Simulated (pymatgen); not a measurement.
# Rh₂O₃ in two crystal structures

Rh₂O₃ is shown here in two structures: orthorhombic Pnma with a = 7.744 Å, b = 3.062 Å and c = 9.207 Å, and orthorhombic Pbca with a = 5.164 Å, b = 5.452 Å and c = 14.758 Å; both cells were computed by DFT. Both are simulations from the crystal structure: Cu Kα radiation (1.5418 Å), from 5° to 45°, kinematic theory, B factors of 1.1 to 1.7 Å². Lines under 0.5 % of the strongest are left out.

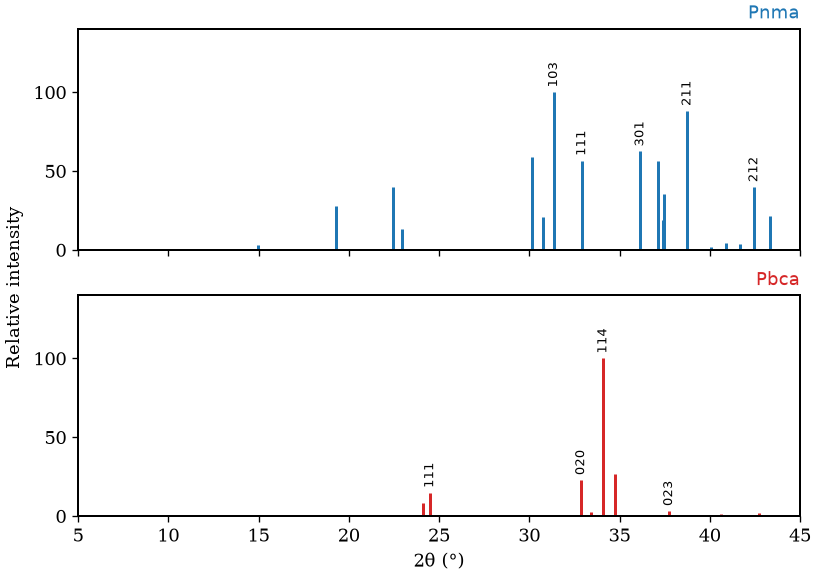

A line at 31.35° (100 %) points to Pnma: Pbca has none within 0.6° of it. A line at 34.09° (100 %) points to Pbca: Pnma has none within 0.6° of it. The Pnma form takes 10.9 Å³ an atom, the Pbca form 10.4 Å³. The simulation doesn't tell which of the two is stable.

Run times and hardware (pymatgen, X-ray powder pattern, Rh2O3): 2 runs, 1.2 s each, on 1 thread of Arm Neoverse V2, shared host.
